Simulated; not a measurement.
# BP (F-43m): V_P, q = −1, part 2 of 2

Wanted: the geometry of V_P at charge −1 in BP (F-43m), and the states that it brings. We take a cell of 54 host atoms with 1 P taken out.

Plane-wave PAW DFT, r2SCAN; relaxation and single points of a defect supercell at fixed charge in a uniform background.

So far: Starting point; Geometry, r2SCAN.

### Step 2. Geometry, r2SCAN (continued)

Level of this step: plane-wave PAW DFT, r2SCAN; relaxation of all atoms of a defect supercell at fixed charge in a uniform background; PAW set soft_1.

The steps of the relaxation:

```
step  energy less that of the first step (eV)  largest force component (eV/Å)
   1                                   0.0000                          2.2057
   2                                  -1.6524                          1.0719
   3                                  -2.0122                          0.2925
   4                                  -2.0740                          0.2615
   5                                  -2.0849                          0.0206
   6                                  -2.0851                          0.0078
   7                                  -2.0851                          0.0014
```

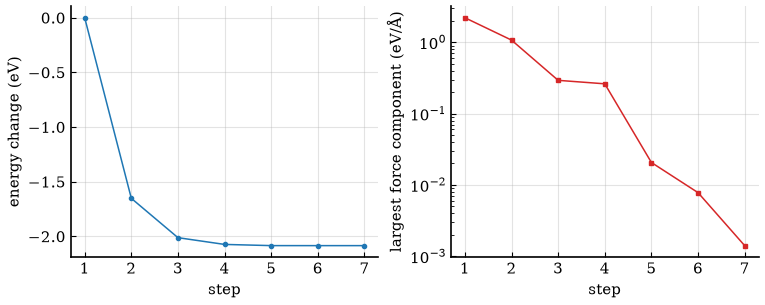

Energy and largest force along the relaxation.

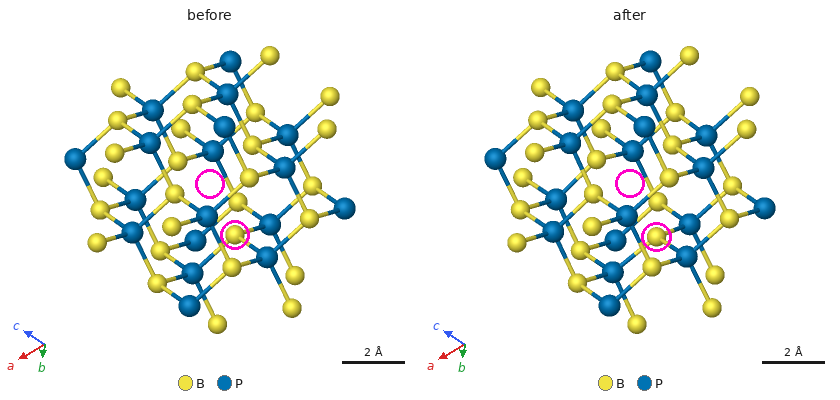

Before and after: the atoms that start within 5 Å of the centre. B32, which moves most, is ringed if it is among them. A ring with no atom in it marks the empty centre.

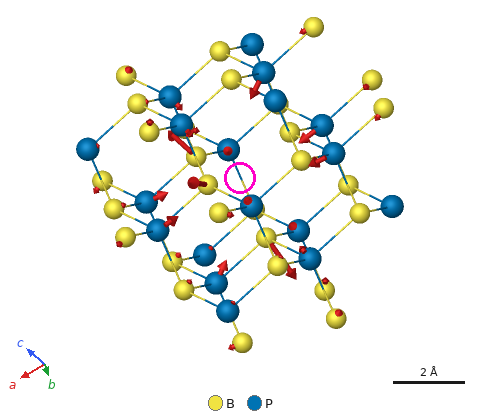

Displacements in the relaxation from the typed sites near the centre, exaggerated, the mean shift taken out; the longest in the cell stands for 0.09 Å. A ring marks the centre wherever it is empty.

The atoms that moved most (Å, from the sites as typed, ahead of the random displacement, the mean shift of all atoms taken out):

```
atom      dx      dy      dz  length
 B32  -0.044  -0.069   0.046   0.094
 B28  -0.044   0.046  -0.069   0.094
 B34   0.069   0.044   0.044   0.093
 P45  -0.012   0.030   0.030   0.044
 P51  -0.031   0.030   0.010   0.044
 P47  -0.031   0.010   0.030   0.044
 P27   0.004  -0.026  -0.026   0.037
 P21   0.024  -0.024  -0.006   0.035
```

The largest force component ends at 0.0014 eV/Å, within the tolerance of 0.02 eV/Å. The energy fell by 2.09 eV, counted from the randomly displaced start.

The atoms nearest to the centre after the run:

```
atom  distance (Å)
 B16         1.942
 B28         2.023
 B32         2.025
 B34         2.026
 P45         3.119
 P27         3.120
 P47         3.120
 P21         3.121
 P51         3.121
 P25         3.122
  P4         3.137
  P8         3.138
  P6         3.140
 P11         3.141
 P13         3.142
 P15         3.142
```

### Step 3. Single point

This run also reports how far each state near the gap is spread, and the spin density at the nuclei.

qm1_M2.point/input.yaml

```yaml
crystal:
  checkpoint: "../qm1_M2.relax.run"
  host: checkpoint
total_charge: -1
basis:
  ecutwfc: 500
  xc_grid: 2
hamiltonian:
  xc: r2scan
  pseudopotentials: { kind: paw, paw: { folder: soft_1 } }
kpoints:
  mp_grid: { grid: [2, 2, 2], shift: [0.5, 0.5, 0.5] }
magnetization:
  spin_polarized: true
  initial_magnetization: 2
  spin_locking: { lock_magnetization: hard }
scf:
  occupations: { method: fixed }
  max_iter: 60
output:
  forces: true
  eigenvalues: true
  charged_corrections:
    epsilon: 9.31
    static_epsilon: 9.42
    defect_position: [0.25, 0.583333, 0.583333]
  eigenstates: { localisation: true }
  populations: true
  efg: {}
  band_densities: [{ bands: [v1, v1] }, { bands: [c1, c1] }]
  write_density: true
  write_potential: true
  volumetric_format: npy
  elf: true
checkpoint:
  read: "../qm1_M2.relax.run"
  write: "../qm1_M2.point.run"
  compress: false
  write_wavefunctions: false
  write_every: 100000
```

The run is started by

```sh
$ dft run input.yaml --threads 4 --pin off --max-ram 7536MiB --backend cpu --events-out ev --progress --plain --runs-dir out
```

Numbers of over 12 decimals in the logs are rounded to 6 here.

Output:

```text
[...]
crystal.checkpoint: the structure is that of <dir>, a `relax` run, at its step 7: its result, under r2scan at a charge of -1 e; 53 atoms read, 0 with a starting moment; crystal.structure_sha256 for this input is
[...]
Crystal: 53 atoms, lattice volume = 602.196 Å³
Basis set: ecut = 500 eV, 15353 PW (Γ), exchange–correlation on 144×144×144 points (8 copies of the dense FFT grid, shifted against one another)
Bands: 160, of which v1, the nominal top of the filled ones, is band 106 counted from 1 (105 counted from 0)
Symmetry: 1 space group operations
[...]
k-points: 4 of 8 (time reversal used)
[...]
Stability of the state it starts from, as read at its close in the collinear treatment: not read, because the mixer in use, unlike msr1, does not test its closes by its own steps (another_mixer); its run was given moments
Starting moments: Σ|m| = 2 μB on 53 of 53 sites; this step starts from the density that it was given
[...]
SCF iter   1: F=—  HF=-23974.420246 eV  |F-HF|=—  |Δ(HF+E_count)|=         —  Δρ=1.04e-6 (↑1.04e-6 ↓1.02e-6)  dr2=2.25e-8  dr2_τ=4.80e-11  dr2_m=3.25e-11  M=2.000 μB ∫|m|=2.831 μB  β_m=1.20  ethr=3.37e-11  ⟨swp⟩=3.0  Hψ=3003  notcnv=0
[...]
SCF iter   2: F=-23974.420246 eV  HF=-23974.420246 eV  |F-HF|=3.63e-9  |Δ(HF+E_count)|=   3.62e-9  Δρ=7.99e-7 (↑7.99e-7 ↓7.79e-7)  dr2=1.25e-8  dr2_τ=2.74e-11  dr2_m=1.80e-11  M=2.000 μB ∫|m|=2.831 μB  ethr=1.06e-11  ⟨swp⟩=8.5  Hψ=5823  notcnv=0
SCF 1 converged in 2 iterations: F = -23974.420246 eV  dr2 = 1.25e-8
[...]
this state was not tested for a lower state beside it, because the mixer in use, unlike msr1, does not test its closes by its own steps (another_mixer; see scf.mixing.algorithm and scf.lower_state_search)
SCF converged after 2 iterations
Magnetization: 2.0000 μB (107.0000 up, 105.0000 down)
Absolute magnetization: 2.8395 μB (∫|ρ↑−ρ↓|, with the PAW one-centre terms)
[...]
Per-site moments (μB) at R_I (Å): [(0.00223597, 0.798897), (-0.00190076, 0.798646), (0.00344204, 0.796620), [... 50 left out ...]
Free energy (F): -23974.420246 eV
[...]
Internal energy: -23974.420246 eV  (E = F + TS)
E sigma→0 (E₀):  -23974.420246 eV
Fermi energy:    10.651141 (↑ 10.712379, ↓ 9.147512) eV
[...]
--- Forces (eV/Å), atoms counted from 1 ---
  atom   1  B      0.00002452    -0.00005407     0.00002354
  atom   2  P     -0.00005344     0.00014436     0.00025582
  [... 13 atoms left out ...]
  atom  16  B     -0.00138313     0.00070439     0.00152875
  [... 4 atoms left out ...]
  atom  21  P      0.00049078    -0.00048541     0.00022788
  [... 3 atoms left out ...]
  atom  25  P      0.00015983     0.00083792    -0.00025521
  [... 1 atom left out ...]
  atom  27  P     -0.00029011    -0.00060984    -0.00050605
  atom  28  B     -0.00036020     0.00055550     0.00078767
  [... 3 atoms left out ...]
  atom  32  B      0.00072173     0.00035480    -0.00049525
  [... 1 atom left out ...]
  atom  34  B     -0.00071421     0.00026837     0.00015413
  [... 10 atoms left out ...]
  atom  45  P      0.00018175    -0.00042018    -0.00051623
  [... 1 atom left out ...]
  atom  47  P      0.00045293     0.00007284    -0.00042919
  [... 3 atoms left out ...]
  atom  51  P      0.00034597    -0.00035879    -0.00016429
  [... 2 atoms left out ...]
  max |Σ_I F_I| component: 4.32e-3 eV/Å
--- PAW observables at the nuclei: V_zz in 10²¹ V/m², potentials from the cell's mean, atoms counted from 1 ---
  [... 30 lines on atoms farther from the defect left out ...]
  atom  16  B  V_zz =    +1.456457   η = 0.0410   by run symmetry: allowed
            electrostatic potential = -325.908191 V   contact ρ = 485.603949 e/Å³   contact ρ_s (e/Å³): all electrons -0.243846, valence -0.334811
  [... 8 lines on atoms farther from the defect left out ...]
  atom  21  P  V_zz =    -1.280092   η = 0.6490   by run symmetry: allowed
[...]
atom  25  P  V_zz =    -1.281428   η = 0.6474   by run symmetry: allowed
[...]
atom  27  P  V_zz =    -1.316220   η = 0.9768   by run symmetry: allowed
[...]
atom  28  B  V_zz =    +0.453464   η = 0.1818   by run symmetry: allowed
[...]
atom  32  B  V_zz =    +0.453181   η = 0.1809   by run symmetry: allowed
[...]
atom  34  B  V_zz =    +0.552931   η = 0.1876   by run symmetry: allowed
[...]
atom  45  P  V_zz =    +0.963574   η = 0.4315   by run symmetry: allowed
[...]
atom  47  P  V_zz =    +0.927511   η = 0.9113   by run symmetry: allowed
[...]
atom  51  P  V_zz =    +0.927898   η = 0.9093   by run symmetry: allowed
[...]
--- Charged-cell corrections in eV (Makov–Payne, q = -1.000 e, ε = 9.310 of the electrons, 9.420 with the ions) ---
[...]
E_corr1          = +0.264504  (monopole, q²α_M/2εL)
  F Makov-Payne    = n/a  (the rows are of the electrons' constant alone; dft place-levels tells what screens the charge)
[...]
--- Band table (eV; the first three rows and the last of 8) ---
[...]
[... further k-points left out ...]
--- Löwdin populations: 53 sites ---
  site symbol       q [e]    m [muB]
     0      B      3.6782     0.0046
     1      P      4.2762    -0.0042
  [... 13 atoms left out ...]
    15      B      3.5695    -0.2875
  [... 4 atoms left out ...]
    20      P      4.2595    -0.0327
  [... 3 atoms left out ...]
    24      P      4.2594    -0.0327
  [... 1 atom left out ...]
    26      P      4.2587    -0.0315
    27      B      3.6499     0.6537
  [... 3 atoms left out ...]
    31      B      3.6500     0.6539
  [... 1 atom left out ...]
    33      B      3.6484     0.6165
  [... 10 atoms left out ...]
    44      P      4.2669     0.0212
  [... 1 atom left out ...]
    46      P      4.2662     0.0209
  [... 3 atoms left out ...]
    50      P      4.2662     0.0209
  [... 2 atoms left out ...]
  spilling = 0.009104 (of n_electrons = 212.000000)
--- Band densities, each state counted as filled ---
  window                                       electrons  max residual (eV)  cut levels
  bands: [v1, v1]                    1.000000 + 1.000000             2.7e-5           0
  bands: [c1, c1]                    1.000000 + 1.000000             1.5e-5           0
```

It took 55 s on 4 threads of Arm Neoverse V2, shared host; peak memory 2.8 GiB.

States next to the filling edge at the first k-point, on the run's own zero (eigenstates.tsv). The participation number counts the atoms that a state is spread over, of 53; bands count from 0.

```
spin  band  energy (eV)  occupation  participation  largest share on  share
down    99        8.149        1.00           45.4               B16   0.04
down   100        8.161        1.00           46.0               B44   0.03
down   101        8.254        1.00           46.8               B16   0.04
down   102        8.492        1.00           12.8               B16   0.22
down   103        9.015        1.00           48.2                B9   0.03
down   104        9.037        1.00           48.2               B20   0.03
down   105       11.167        0.00           22.0               B16   0.14
down   106       11.309        0.00           51.2               P17   0.03
down   107       11.319        0.00           50.9               B34   0.03
down   108       11.509        0.00           41.8               B34   0.06
down   109       11.635        0.00           49.8               B34   0.03
  up   101        8.131        1.00           46.7               B52   0.03
  up   102        8.217        1.00           46.7                B9   0.04
  up   103        8.916        1.00           45.8                B9   0.03
  up   104        8.969        1.00           47.1                B9   0.03
  up   105       10.298        1.00            6.5               B34   0.36
  up   106       10.712        1.00            7.7               B28   0.25
  up   107       11.235        0.00           36.9               B16   0.11
  up   108       11.346        0.00           50.5               P17   0.03
  up   109       11.395        0.00           49.3               P29   0.03
  up   110       11.512        0.00           17.1               B16   0.21
  up   111       11.676        0.00           44.4               P23   0.03
```

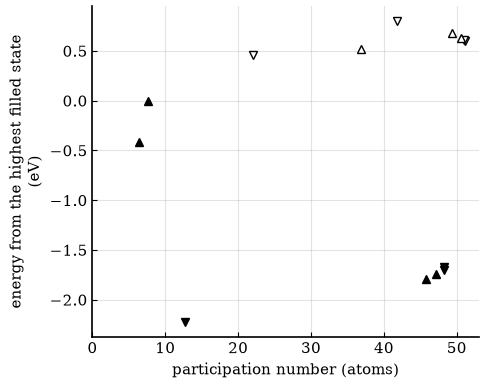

States next to the filling edge at the first k-point: energy against spread. Filled marks are occupied, open marks empty; triangles up and down are the spins.

Under r2SCAN at the first k-point of a 2×2×2 shifted mesh, the highest filled state is spin up, spread over 8 of 53 atoms, and the lowest empty one, 0.45 eV above it, is spin down, spread over 22 of 53 atoms.

Valence electrons by atom (Löwdin), nearest atoms first, with the excess over far atoms of the same element, which can also hold differences between inequivalent host sites (the log counts sites from 0):

```
atom  distance from the centre (Å)  electrons  excess
 B16                          1.94      3.570  -0.106
 B28                          2.02      3.650  -0.025
 B32                          2.03      3.650  -0.025
 B34                          2.03      3.648  -0.027
 P45                          3.12      4.267  -0.011
 P27                          3.12      4.259  -0.019
 P47                          3.12      4.266  -0.012
 P21                          3.12      4.259  -0.018
```

The largest moments in the atoms' spheres: B32 0.25, B28 0.25, B34 0.24, B16 -0.10, B18 0.04, B22 0.04 μB.

Contact couplings A = (2/3) μ0 ge μB gN μN ρs / (2S h), for each element's most abundant magnetic isotope:

```
atom  isotope  distance from the centre (Å)  contact spin density (e/Å³)  A (MHz)
 B28      11B                          2.02                         1.06    112.2
 B32      11B                          2.03                         1.05    112.1
 B34      11B                          2.03                         1.02    107.9
 P27      31P                          3.12                       -0.246    -33.0
 P25      31P                          3.12                       -0.241    -32.3
 P21      31P                          3.12                       -0.241    -32.3
 B16      11B                          1.94                       -0.244    -25.9
 B18      11B                          4.86                        0.242     25.8
 B22      11B                          4.86                        0.237     25.2
 B30      11B                          4.86                        0.237     25.2
```

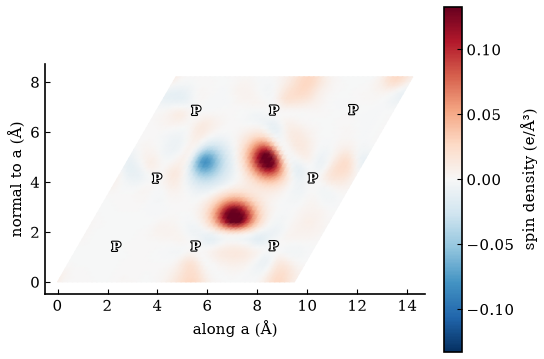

Spin density in the ac plane at fractional y = 0.583, through the centre, with atoms of P within 0.45 Å of it.

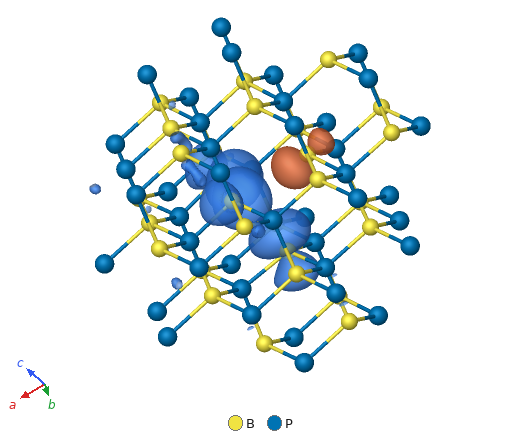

Surfaces of spin density = ±0.036 e/Å³, which hold about 50 % of the integral of its size. The two colours are the two signs. Atoms within 5.5 Å of the centre are drawn.

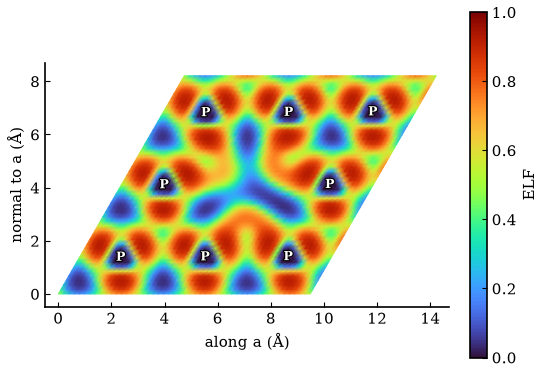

ELF in the ac plane at fractional y = 0.583, through the centre, with atoms of P within 0.45 Å of it. It is the smooth field of the valence electrons, not physical close to the nuclei.

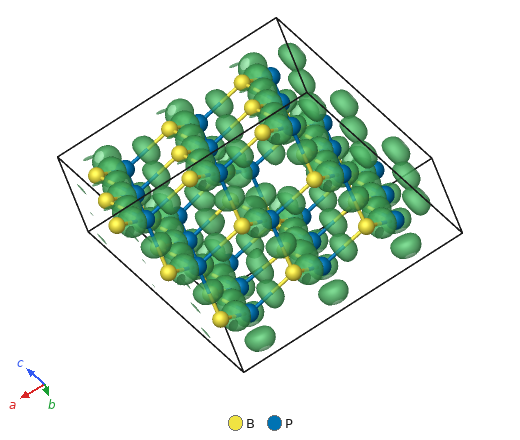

Surface of ELF = 0.85.

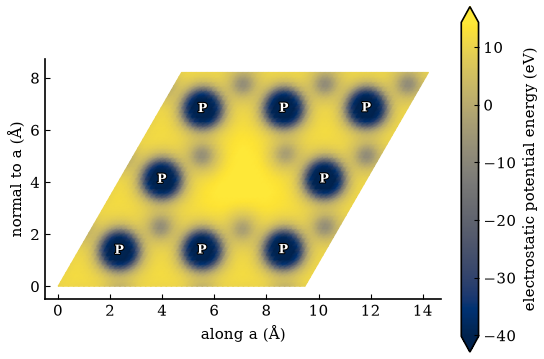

Electrostatic potential energy in the ac plane at fractional y = 0.583, through the centre, with atoms of P within 0.45 Å of it. With pseudopotentials it is smooth inside the atoms' cores, unlike the true potential.

### Step 4. Summary of results

```yaml
charge: −1
total_moment: 2.00 μB, locked in the input
energy_over_the_lowest_state_of_this_charge_uncorrected: 0.11 eV
energy_gained_in_the_first_finished_relaxation_of_this_state_as_set_up: 2.09 eV, from the randomly displaced start
largest_displacement_from_the_ideal_sites: 0.09 Å
atoms_nearest_to_the_centre: B 1.94, B 2.02, B 2.03, B 2.03, P 3.12, P 3.12, P 3.12, P 3.12, P 3.12, P 3.12, P 3.14, P 3.14, P 3.14, P 3.14 Å
highest_filled_state_at_the_first_k_point: spin up, spread over 8 of 53 atoms
lowest_empty_state_at_the_first_k_point: 0.45 eV above it, spin down, spread over 22 of 53 atoms
largest_contact_hyperfine_coupling: 112 MHz (11B, B28)
```

**Reading.** At charge −1 the cell relaxes by 2.09 eV from its start (a figure that depends in part on that start) in its first finished relaxation; after the last one (r2SCAN) atoms stand up to 0.09 Å from the ideal sites; at the first k-point the highest filled state is spread over 8 of 53 atoms and the lowest empty one lies 0.45 eV above it. Another run of this charge, with another spin or start, lies 0.11 eV lower under r2SCAN at a 2×2×2 shifted mesh, a margin that sampling or further relaxation can turn. The energy fell by 2.085 eV from the randomly displaced start; against the sites as typed, B32 ends farthest off, by 0.09 Å, once the mean shift is taken out. What this leaves open: r2SCAN makes the gap too small and tends to spread out bound carriers.

[Logs are printed without paths, hosts, clocks, repeated set-up lines and the standing remarks that a program may print on its own settings, such as how far it seeks lower states.]

[Hosts, paths, dates, database ids (printed as entryN), source tags and the programs' standing remarks are cut or masked in the printed files.]

[A defect's name tells the site on which it was built; relaxed atoms can leave that site.]

[For some hosts the program warned that the k-mesh of the response run may be too coarse for force constants and the static dielectric constant; such warnings are not shown here.]
